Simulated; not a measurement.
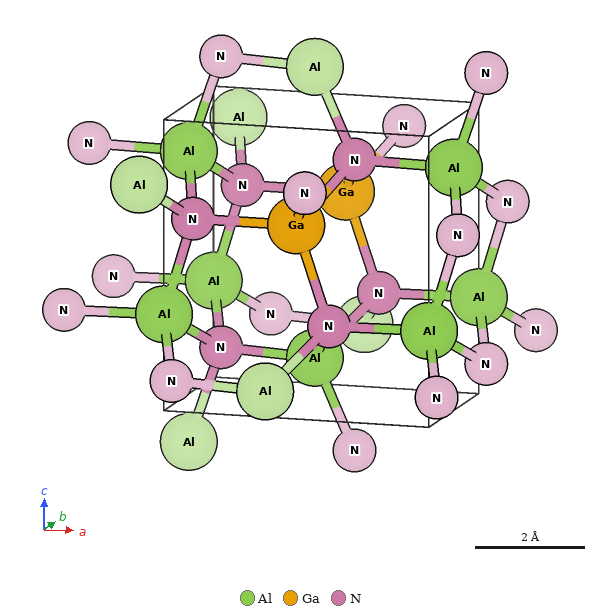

*The structure as given in the input (ball-and-stick view of the cell of the calculation, seen slightly off an axis; neighbours outside the cell are drawn fainter).*

Near neighbours in the crystal (not all of them lie inside the picture): Al has 4 N at 1.80 to 1.99 Å; Ga has 4 N at 1.95 to 1.98 Å; N has 3 Al at 1.91 to 1.99 Å and 1 Ga at 1.96 to 1.98 Å; N has 4 Al at 1.80 to 1.92 Å; N has 2 Al at 1.86 to 1.91 Å and 2 Ga at 1.95 Å.

**Al₃GaN₄: single-point calculation**

- system: Al₃GaN₄ (Pm, 8 atoms in the cell)
- method: DFT, PBE, plane waves, PAW, no spin polarisation

The structure derives from a Materials Project entry. Figures and captions count atoms from 1; the log counts them from 0 in places.

**Input file**
```yaml
crystal:
  lattice:
    - [5.0830036552, 0.0, -0.0001787476]
    - [0.0, 3.1510559615, 0.0]
    - [-0.0035781495, 0.0, 5.4553981688]
  atoms:
    - { symbol: Al, position: [0.476147496, 0.5, 0.1513181808] }
    - { symbol: Al, position: [0.0006527181, 0.5, 0.8350343132] }
    - { symbol: Al, position: [0.0009449671, 0.0, 0.3314836933] }
    - { symbol: Ga, position: [0.4994078364, 0.0, 0.6662203238] }
    - { symbol: "N", position: [0.1100961161, 0.0, 0.6662733443] }
    - { symbol: "N", position: [0.1228290361, 0.5, 0.1671683463] }
    - { symbol: "N", position: [0.6258355402, 0.5, 0.841234153] }
    - { symbol: "N", position: [0.6236596923, 0.0, 0.3252875887] }
basis:
  ecutwfc: 420
  xc_grid: 2
kpoints:
  mp_grid: { grid: [6, 8, 4] }
hamiltonian:
  xc: pbe
scf:
  occupations: { method: gaussian, width: 0.05 }
  n_extra_bands: 8
output:
  forces: true
  eigenvalues: true
  stress: true
```

Launched with:
```bash
dft run input.yaml --threads 2 --pin off --max-ram 5120MiB --backend cpu --events-out ev --progress --plain --runs-dir out
```

**The program's output**
```
scf.n_extra_bands = 8 over 21 filled bands (N_el = 42.0): the run solves 29 bands
Engine: dft, x86_64-unknown-linux-gnu
Pseudopotentials: kind: paw
Pseudopotential: Al, paw, valence charge 3, recommended cutoff 420 eV (normal), Al.paw
Pseudopotential: Ga, paw, valence charge 13, recommended cutoff 420 eV (normal), Ga.paw
Pseudopotential: N, paw, valence charge 5, recommended cutoff 420 eV (normal), N.paw
Functional definition: PBE
  parameter kappa = 0.804
  parameter beta = 0.06672455060314922
  exchange = pbe_x(kappa = kappa, mu = beta*pi^2/3)
  correlation = pbe_c(beta = beta)
Crystal: 8 atoms, lattice volume = 87.378 Å³
Basis set: ecut = 420 eV, 1701 PW (Γ), exchange–correlation on 72×48×80 points (8 copies of the dense FFT grid, shifted against one another)
Bands: 29, of which v1, the nominal top of the filled ones, is band 21 counted from 1 (20 counted from 0)
Symmetry: 2 space group operations
Space group: Pm (ITA 6), of the structure as read, at distance tolerance 4.4e-5 Å
k-points: 70 of 192 (time reversal used)
Non-local potential: Al, projectors of the file, l = 0: 2, l = 1: 2, l = 2: 1
Non-local potential: Ga, projectors of the file, l = 0: 2, l = 1: 2, l = 2: 3, l = 3: 1
Non-local potential: N, projectors of the file, l = 0: 2, l = 1: 2, l = 2: 1
PAW form: soft (Blöchl's): semilocal exchange-correlation on the pseudo side does not see the compensation charge
PAW one-centre angular grid: Al, 110 points (default); XC on 64 Gauss nodes
PAW one-centre angular grid: Ga, 590 points (default); XC on 64 Gauss nodes
PAW one-centre angular grid: N, 110 points (default); XC on 64 Gauss nodes
Initial density: superposition of atomic densities (neutral atoms: chi_scale 0, normalization atom), corrected by the library's trained network
Initial wavefunctions: pseudopotential atomic-orbital guess
Functional: x = pbe(κ = 0.804, μ = 0.2195149727645171), c = pbe(β = 0.06672455060314922)
SCF iter   1: F=—  HF=-6940.403953 eV  |F-HF|=—  |Δ(HF+E_count)|=         —  Δρ=1.42e-3  dr2=3.26e-3  ethr=1.77e-3  ⟨swp⟩=6.4  Hψ=10134  notcnv=0  defer=18
preconditioner: auto → Resta (q_TF=auto, 2.415 Å⁻¹)  ε∞=4.1  [insulator: Δε(μ)=3.090 eV  Ē_g=14.545 eV  σ=0.050 eV  W_gap=1.00  n_scr=20 (ndim 8)  ℏωp=25.7 eV  f_vac=0.000  D(μ)=0.00/eV (n_scr^D=0)  ε∞_Penn≈4.1]
SCF iter   2: F=—  HF=-6940.403785 eV  |F-HF|=—  |Δ(HF+E_count)|=   1.68e-4  Δρ=7.84e-4  dr2=7.74e-4  ethr=7.76e-6  ⟨swp⟩=2.3  Hψ=3811  notcnv=0  defer=32
SCF iter   3: F=—  HF=-6940.403773 eV  |F-HF|=—  |Δ(HF+E_count)|=   1.19e-5  Δρ=2.86e-4  dr2=1.62e-4  ethr=1.84e-6  ⟨swp⟩=2.8  Hψ=3531  notcnv=0  defer=32
SCF iter   4: F=—  HF=-6940.403743 eV  |F-HF|=—  |Δ(HF+E_count)|=   2.96e-5  Δρ=9.05e-5  dr2=8.74e-6  ethr=3.85e-7  ⟨swp⟩=2.0  Hψ=3010  notcnv=0  defer=32
SCF iter   5: F=—  HF=-6940.403569 eV  |F-HF|=—  |Δ(HF+E_count)|=   1.74e-4  Δρ=4.78e-5  dr2=1.53e-6  ethr=2.08e-8  ⟨swp⟩=2.0  Hψ=3252  notcnv=0  defer=32
SCF iter   6: F=—  HF=-6940.403569 eV  |F-HF|=—  |Δ(HF+E_count)|=   8.53e-8  Δρ=1.49e-5  dr2=1.66e-7  ethr=3.64e-9  ⟨swp⟩=2.0  Hψ=3269  notcnv=0  defer=32
SCF iter   7: F=-6940.403569 eV  HF=-6940.403569 eV  |F-HF|=7.30e-9  |Δ(HF+E_count)|=   1.26e-8  Δρ=5.62e-6  dr2=2.06e-8  ethr=2.38e-10  ⟨swp⟩=8.6  Hψ=8695  notcnv=0
SCF 1 converged in 7 iterations: F = -6940.403569 eV  dr2 = 2.06e-8
  greatest PAW one-centre occupation: 0.995 electrons in one spin orbital (limit 2), on the Ga atom at site 3 (counted from 0), in its partial waves of l = 2
SCF converged after 7 iterations
Free energy (F): -6940.403569 eV
Harris-Foulkes:  -6940.403569 eV  (|F-HF|=7.30e-9)
Internal energy: -6940.403569 eV  (E = F + TS)
E sigma→0 (E₀):  -6940.403569 eV
Fermi energy:    9.325626 eV
--- Per-component energies (eV) ---
  E_band       = 18.521651
  E_kinetic    = 722.136842
  E_local      = -3185.808782  (includes V_loc(G=0)·N_el)
  E_nonlocal   = 640.325593
  E_hartree    = 1402.823008
  E_xc         = -433.292069
  E_vxc        = -456.710127  (∫ρ·V_xc dr)
  E_paw        = -3905.590690  (= ΣΔE_a)
  E_vpaw       = -507.069984  (= ΣTr[D̂ρ^β])
  E_aug_tail   = 0.000343  (compensation charges beyond the density's cutoff)
  E_ewald      = -2180.997813
  E_smearing   = -0.000000  (= −TS)
  E_closure    = -0.000000  (closes the sum)
  Σ components = -6940.403569   (vs F -6940.403569, Δ=0.00e0)
--- Forces (eV/Å), atoms counted from 1 ---
  atom   1  Al     2.76549087     0.00000000     1.71456887
  atom   2  Al    -0.38096090    -0.00000000    -0.12490543
  atom   3  Al    -0.65064908     0.00000000     0.06440878
  atom   4  Ga     0.20495583    -0.00000000    -0.63420036
  atom   5  N     -0.04200302     0.00000000     0.12574745
  atom   6  N     -1.18756933    -0.00000000    -0.22203686
  atom   7  N     -0.07116345    -0.00000000    -0.29639322
  atom   8  N     -0.63803448    -0.00000000    -0.62716481
  max |Σ_I F_I| component: 6.64e-5 eV/Å
--- Stress (GPa, compression-positive) ---
        3.575834       0.000000      -0.995022
        0.000000      -1.397465       0.000000
       -0.995103       0.000000       0.120359
  P = ⅓ Tr σ = 0.7662 GPa (7.662 kbar)
--- Band table (eV; the first three rows and the last of 70) ---
  k-point 0: bands = ["-7.7121", "-6.4488", "-6.2349", "-5.6300", "-5.3279", "-5.2464", "-5.1700", "-4.4136", "-4.1737", "1.3477", "1.9857", "3.1599", "4.0104", "5.3591", "5.6270", "6.5045", "6.5483", "6.9882", "7.4303", "7.5725", "7.7805", "10.8707", "12.9247", "13.3284", "13.4665", "15.1161", "17.3588", "17.5414", "18.0884"]
  k-point 1: bands = ["-7.5430", "-6.5538", "-6.2735", "-5.7394", "-5.3281", "-5.2470", "-5.1701", "-4.4874", "-4.1599", "1.5762", "2.5052", "3.2603", "3.7515", "5.5042", "5.6805", "6.2139", "6.3147", "6.6639", "7.0751", "7.3542", "7.6654", "11.7357", "13.3188", "13.7177", "14.0133", "15.1140", "16.8074", "17.1589", "17.6417"]
  k-point 2: bands = ["-7.2233", "-6.8713", "-6.2927", "-5.8031", "-5.3284", "-5.2498", "-5.1702", "-4.4735", "-4.2320", "2.0743", "2.4341", "3.8660", "4.0790", "4.7625", "5.3644", "5.8521", "5.9179", "6.8147", "7.1363", "7.2458", "7.4720", "12.8151", "13.2569", "14.3498", "14.9142", "15.1942", "15.6836", "16.5199", "17.3435"]
  k-point 69: bands = ["-6.5910", "-6.0421", "-5.7640", "-5.7200", "-5.2745", "-5.1977", "-4.7269", "-4.2981", "-4.0614", "1.2531", "1.8053", "1.9235", "2.3709", "5.6975", "5.7628", "5.8238", "5.8646", "6.0735", "6.3445", "6.3453", "6.5505", "12.2226", "12.4259", "12.5631", "13.0056", "15.1763", "16.3115", "16.6179", "16.9804"]
```

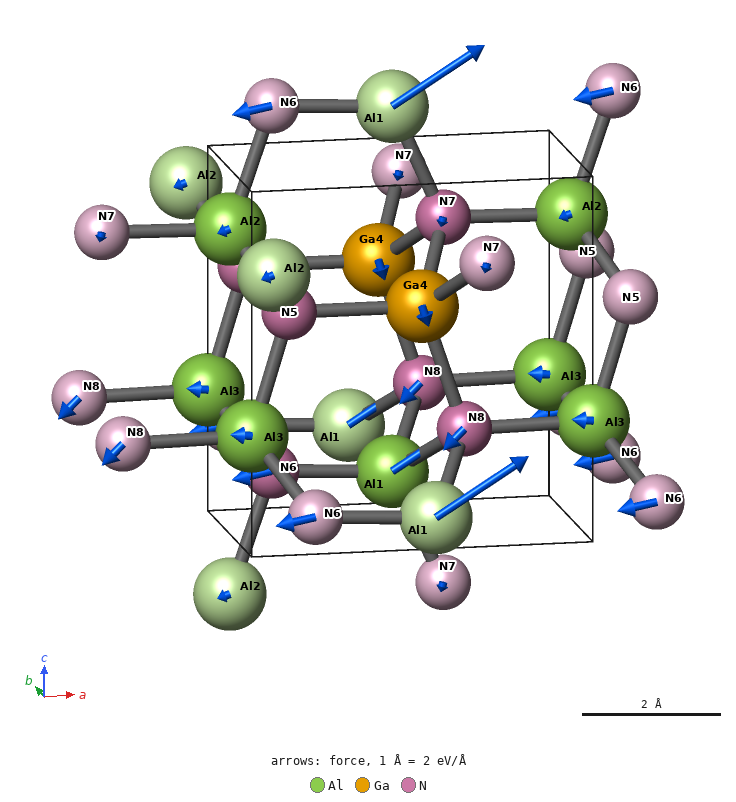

*Forces on the atoms as blue arrows (ball-and-stick view of the cell of the calculation, seen slightly off an axis; neighbours outside the cell are drawn fainter; atoms are numbered from 1 in the order of the input); the smallest are left out.*

The largest act on Al1 (3.25 eV/Å); N6 (1.21 eV/Å). The geometry is not a stationary point of this energy.

**Key numbers**

```json
{"quantity": "outcome", "value": "converged"}
{"quantity": "space group (tolerance 0.01 Å)", "value": "Pm (6)"}
{"quantity": "electrons treated", "value": "42"}
{"quantity": "free energy", "value": "−6940.4036 eV"}
{"quantity": "Fermi energy", "value": "9.326 eV"}
{"quantity": "gap on the k-point mesh", "value": "3.09 eV"}
{"quantity": "pressure", "value": "0.77 GPa"}
{"quantity": "largest force (length of the vector)", "value": "3.254 eV/Å"}
{"quantity": "hardware", "value": "2 threads of Intel Xeon @ 2.70GHz, 189 GiB of memory available, shared host"}
{"quantity": "wall time", "value": "8 s (CPU time 15 s)"}
{"quantity": "peak memory", "value": "0.45 GiB"}
```

**Remarks**

Settings chosen away from the usual ones: scf.n_extra_bands set to 8; basis.xc_grid set to 2.
